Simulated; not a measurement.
# Magnetic couplings in HgCr₂S₄

HgCr₂S₄ (space group Fd3̄m, No. 227), a = 10.300 Å. The couplings belong to the ferromagnetic state, computed with PBE+U (a plane-wave cutoff of 420 eV and 6 × 6 × 6 k-points), with U = 3.5 eV on Cr d; the moments are 2.96 μB on Cr, counted near the atoms alone. They come from small turns of the moments, whose directions were held while everything else could respond. J is defined by E = −Σ J(ij) e(i)·e(j), with unit vectors along the moments and each pair counted twice, so positive values favour parallel moments.

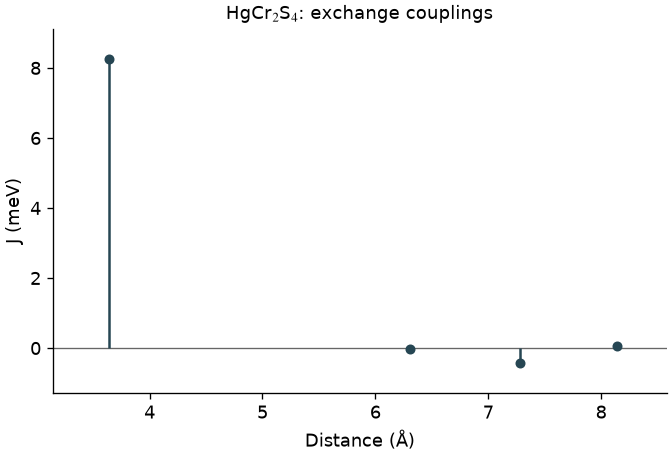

Pairs Cr–Cr at 3.64 Å (6 neighbours) have the strongest coupling: 8.24 meV, which favours parallel moments. No pair farther apart than 3.64 Å has more than a tenth of the largest coupling (pairs were taken out to 10.9 Å). As a check, the couplings were set against total energies of other collinear orders: the costlier of the two lies 62.8 meV a magnetic atom above this state in self-consistent runs, and 66.4 meV by the couplings. The real crystal takes a spiral order below about 22 K (arXiv:0707.3776); these couplings favour a collinear order instead. The cell is a computed one from the Materials Project, not a measured one.

Wall times of the underlying runs (PBE+U, spin-polarised, Cr2HgS4, 14 atoms, k-mesh 6×6×6, cutoff 420 eV), all on 4 threads of Arm Neoverse V1, shared host:

| run | runs | wall time |
| --- | --- | --- |
| SCF | 2 | 1.9 to 2.2 min each |
| SCF, exchange couplings and bands, from a saved state | 1 | 22 min |

Each time is that of one step. Some steps read the files of earlier runs, which need not all be listed here.
